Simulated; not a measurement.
**Run report: Li2BiS2, single-point calculation**

System: Li2BiS2 (Cm, 5 atoms in the cell).
Method: DFT PBE, scalar-relativistic, plane waves, PAW, no spin polarisation.

The structure derives from a Materials Project entry. Figures and captions count atoms from 1; the log counts them from 0 in places.

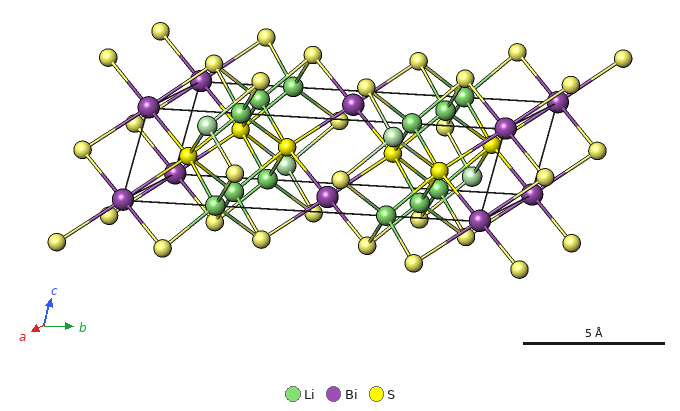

The input geometry (ball-and-stick view of the cell 2 times as large as that of the calculation, set on its symmetry axes, seen slightly off an axis; neighbours outside the cell are drawn fainter). An atom can appear more than once, as a periodic image. Near neighbours in the periodic cell (some may lie outside the picture): Li has 4 S at 2.38 to 2.54 Å; Bi has 4 S at 2.81 to 2.83 Å; S has 2 Bi at 2.81 to 2.83 Å and 4 Li at 2.38 to 2.54 Å.

Input file
```yaml
crystal:
  lattice:
    - [0.0, 0.0, 4.01526]
    - [-4.074852, 0.0, 0.0]
    - [2.037426, -6.701238, -2.00763]
  atoms:
    - { symbol: Li, position: [0.257195, 0.260486, 0.520972] }
    - { symbol: Li, position: [0.736223, 0.739514, 0.479028] }
    - { symbol: Bi, position: [0.983691, -0.0122703843, 0.0] }
    - { symbol: S, position: [0.339002, 0.851853, 0.703706] }
    - { symbol: S, position: [0.635296, 0.148147, 0.296294] }
basis:
  ecutwfc: 500
  fft_grid_basis: typed
kpoints:
  mp_grid: { grid: [8, 8, 8] }
hamiltonian:
  xc: pbe
  pseudopotentials: { kind: paw }
scf:
  occupations: { method: gaussian, width: 0.05 }
output:
  forces: true
  stress: true
  eigenvalues: true
  bader: true
  write_density: true
  volumetric_format: npy
```

Run as:
```bash
dft run input.yaml --threads 2 --pin off --max-ram 4096MiB --backend cpu --events-out ev --progress --plain --runs-dir out
```

Output
```
Engine: dft, x86_64-unknown-linux-gnu
Pseudopotentials: kind: paw
Pseudopotential: Li, paw, valence charge 3, recommended cutoff 420 eV (normal), Li.paw
Pseudopotential: Bi, paw, valence charge 15, recommended cutoff 420 eV (normal), Bi.paw
Pseudopotential: S, paw, valence charge 6, recommended cutoff 420 eV (normal), S.paw
Functional definition: PBE
  parameter kappa = 0.804
  parameter beta = 0.06672455060314922
  exchange = pbe_x(kappa = kappa, mu = beta*pi^2/3)
  correlation = pbe_c(beta = beta)
Crystal: 5 atoms, lattice volume = 109.643 Å³
Basis set: ecut = 500 eV, 2801 PW (Γ), exchange–correlation on 60×60×108 points (8 copies of the dense FFT grid, shifted against one another)
Bands: 22, of which v1, the nominal top of the filled ones, is band 17 counted from 1 (16 counted from 0)
Symmetry: 2 space group operations
Space group: Cm (ITA 8), of the structure as read, at distance tolerance 4.8e-5 Å
k-points: 150 of 512 (time reversal used)
Non-local potential: Li, projectors of the file, l = 0: 3, l = 1: 2, l = 2: 1
Non-local potential: Bi, projectors of the file, l = 0: 2, l = 1: 2, l = 2: 2, l = 3: 2
Non-local potential: S, projectors of the file, l = 0: 2, l = 1: 2, l = 2: 2
PAW form: soft (Blöchl's): semilocal exchange-correlation on the pseudo side does not see the compensation charge
PAW one-centre angular grid: Li, 110 points (default); XC on 64 Gauss nodes
PAW one-centre angular grid: Bi, 590 points (default); XC on 64 Gauss nodes
PAW one-centre angular grid: S, 110 points (default); XC on 64 Gauss nodes
Initial density: superposition of atomic densities (neutral atoms: chi_scale 0, normalization atom), corrected by the library's trained network
Initial wavefunctions: pseudopotential atomic-orbital guess
Functional: x = pbe(κ = 0.804, μ = 0.2195149727645171), c = pbe(β = 0.06672455060314922)
SCF iter   1: F=—  HF=-14614.295302 eV  |F-HF|=—  |Δ(HF+E_count)|=         —  Δρ=2.00e-3  dr2=1.31e-2  ethr=1.77e-3  ⟨swp⟩=6.5  Hψ=16962  notcnv=0
preconditioner: auto → LDOS  [metal: Δε(μ)=0.001 eV  Ē_g=9.413 eV  σ=0.050 eV  W_gap=0.01  n_scr=24 (ndim 8)  ℏωp=15.5 eV  f_vac=0.020  D(μ)=0.89/eV (n_scr^D=2)  β→1.0]
SCF iter   2: F=—  HF=-14614.291034 eV  |F-HF|=—  |Δ(HF+E_count)|=   4.27e-3  Δρ=1.17e-3  dr2=1.87e-3  ethr=3.96e-5  ⟨swp⟩=2.1  Hψ=6791  notcnv=0  defer=181
SCF iter   3: F=—  HF=-14614.290746 eV  |F-HF|=—  |Δ(HF+E_count)|=   2.88e-4  Δρ=6.35e-4  dr2=8.39e-4  ethr=5.67e-6  ⟨swp⟩=2.0  Hψ=5295  notcnv=0  defer=181
SCF iter   4: F=—  HF=-14614.290553 eV  |F-HF|=—  |Δ(HF+E_count)|=   1.93e-4  Δρ=1.06e-4  dr2=1.79e-5  ethr=2.54e-6  ⟨swp⟩=2.0  Hψ=4140  notcnv=0  defer=181
SCF iter   5: F=—  HF=-14614.290530 eV  |F-HF|=—  |Δ(HF+E_count)|=   2.33e-5  Δρ=5.80e-5  dr2=1.05e-5  ethr=5.41e-8  ⟨swp⟩=2.0  Hψ=5297  notcnv=0  defer=181
SCF iter   6: F=—  HF=-14614.290528 eV  |F-HF|=—  |Δ(HF+E_count)|=   1.44e-6  Δρ=2.71e-5  dr2=1.14e-6  ethr=3.19e-8  ⟨swp⟩=2.0  Hψ=3915  notcnv=0  defer=181
SCF iter   7: F=—  HF=-14614.290528 eV  |F-HF|=—  |Δ(HF+E_count)|=   1.60e-7  Δρ=7.52e-6  dr2=1.01e-7  ethr=3.44e-9  ⟨swp⟩=2.0  Hψ=4950  notcnv=0  defer=181
SCF iter   8: F=-14614.290528 eV  HF=-14614.290528 eV  |F-HF|=1.51e-10  |Δ(HF+E_count)|=   1.69e-8  Δρ=1.53e-6  dr2=3.14e-9  ethr=3.03e-10  ⟨swp⟩=10.0  Hψ=14414  notcnv=0
SCF 1 converged in 8 iterations: F = -14614.290528 eV  dr2 = 3.14e-9
  greatest PAW one-centre occupation: 1.000 electrons in one spin orbital (limit 2), on the Li atom at site 1 (counted from 0), in its partial waves of l = 0
```

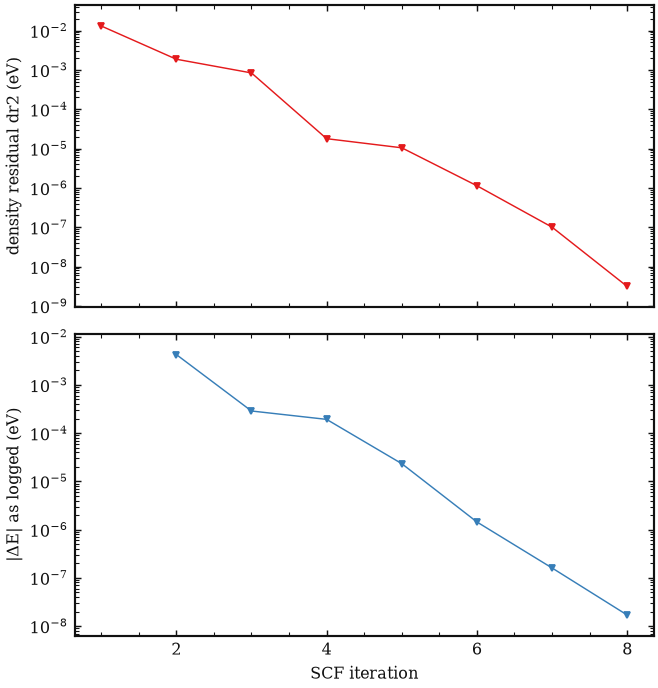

Convergence of the self-consistent field: density residual dr2 and size of the energy change against the SCF iteration. The residual falls at every step.

```
SCF converged after 8 iterations
Free energy (F): -14614.290528 eV
Harris-Foulkes:  -14614.290528 eV  (|F-HF|=1.51e-10)
Internal energy: -14614.289503 eV  (E = F + TS)
E sigma→0 (E₀):  -14614.290016 eV
Entropy (-TS):   -0.001025 eV (-0.205 meV/atom)
Fermi energy:    5.534415 eV
--- Per-component energies (eV) ---
  E_band       = -338.085997
  E_kinetic    = 559.501815
  E_local      = -2308.870924  (includes V_loc(G=0)·N_el)
  E_nonlocal   = 551.997287
  E_hartree    = 764.366577
  E_xc         = -368.274675
  E_vxc        = -348.192384  (∫ρ·V_xc dr)
  E_paw        = -11905.502527  (= ΣΔE_a)
  E_vpaw       = -321.255944  (= ΣTr[D̂ρ^β])
  E_aug_tail   = -0.000482  (compensation charges beyond the density's cutoff)
  E_ewald      = -1907.506575
  E_smearing   = -0.001025  (= −TS)
  E_closure    = 0.000000  (closes the sum)
  Σ components = -14614.290528   (vs F -14614.290528, Δ=0.00e0)
--- Forces (eV/Å), atoms counted from 1 ---
  atom   1  Li    -0.00004022    -0.02845706    -0.04928885
  atom   2  Li    -0.00004022     0.02845706    -0.04928885
  atom   3  Bi    -0.05223359     0.00000000     0.02087394
  atom   4  S      0.02616429     0.08014015     0.03885452
  atom   5  S      0.02616429    -0.08014015     0.03885452
  max |Σ_I F_I| component: 1.45e-5 eV/Å
--- Stress (GPa, compression-positive) ---
       -0.394015       0.000000      -0.003144
        0.000000       0.276742       0.000000
       -0.003144       0.000000       0.293079
  P = ⅓ Tr σ = 0.0586 GPa (0.586 kbar)
--- Band table (eV; the first three rows and the last of 150) ---
  k-point 0: bands = ["-40.0281", "-40.0016", "-17.7413", "-17.7253", "-17.6214", "-17.6157", "-17.6134", "-8.0176", "-6.7772", "-4.2991", "2.6532", "2.6753", "2.9704", "3.0396", "3.0579", "3.4821", "7.0399", "7.4590", "8.2285", "9.2015", "9.9135", "10.9140"]
  k-point 1: bands = ["-40.0281", "-40.0016", "-17.7413", "-17.7253", "-17.6214", "-17.6157", "-17.6134", "-7.9993", "-6.8206", "-4.2583", "2.4362", "2.5107", "2.9773", "3.1504", "3.3265", "3.5899", "6.9472", "7.4086", "8.0806", "9.1013", "9.7724", "10.9944"]
  k-point 2: bands = ["-40.0281", "-40.0016", "-17.7413", "-17.7253", "-17.6214", "-17.6157", "-17.6134", "-7.9506", "-6.9267", "-4.1623", "2.1458", "2.3319", "2.8524", "3.4364", "3.7262", "3.7981", "6.7134", "7.2845", "7.7496", "8.7681", "9.7419", "10.9583"]
  k-point 149: bands = ["-40.0143", "-40.0143", "-17.7491", "-17.7144", "-17.6297", "-17.6272", "-17.5733", "-6.7576", "-6.4445", "-5.0749", "0.9154", "1.0559", "2.4862", "2.7666", "2.9471", "3.4483", "3.8699", "7.7846", "8.5528", "8.9888", "10.2325", "11.2982"]
--- Bader charges: 5 sites ---
  site symbol  charge [e]  shift [e]
     0     Li      0.8623     0.0006
     1     Li      0.8623     0.0006
     2     Bi      0.9006     0.0000
     3      S     -1.3126     0.0006
     4      S     -1.3126     0.0006
  estimated error of the sums over rays = 3.1e-4 e
```

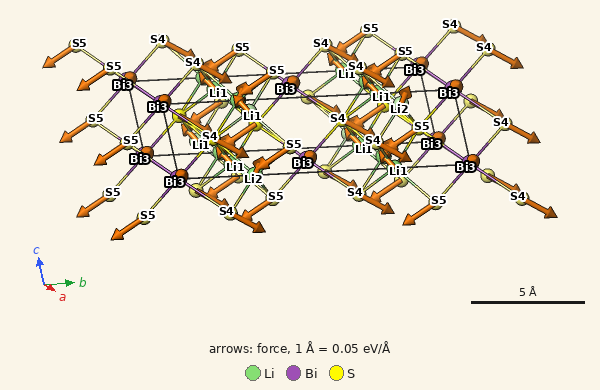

Forces on the atoms as orange arrows (ball-and-stick view of the cell 2 times as large as that of the calculation, set on its symmetry axes, seen slightly off an axis; neighbours outside the cell are drawn fainter; atoms are numbered from 1 in the order of the input). The largest act on S4, S5 (0.09 eV/Å); Li1, Li2 (0.06 eV/Å); Bi3 (0.06 eV/Å). The geometry is not a stationary point of this energy.

Key numbers

- outcome: converged
- space group (tolerance 0.01 Å): Cm (8)
- electrons treated: 33
- free energy: −14614.2905 eV
- Fermi energy: 5.534 eV
- gap on the k-point mesh: none (metallic)
- pressure: 0.06 GPa
- largest force (length of the vector): 0.093 eV/Å
- hardware: 2 threads of Intel Xeon @ 2.70GHz, 189 GiB of memory available, shared host
- wall time: 43 s (CPU time 85 s)
- peak memory: 0.66 GiB

Spin–orbit coupling is left out, which matters for Bi. The cell holds an odd number of electrons but the run has no spin polarisation, so a band is left half filled.
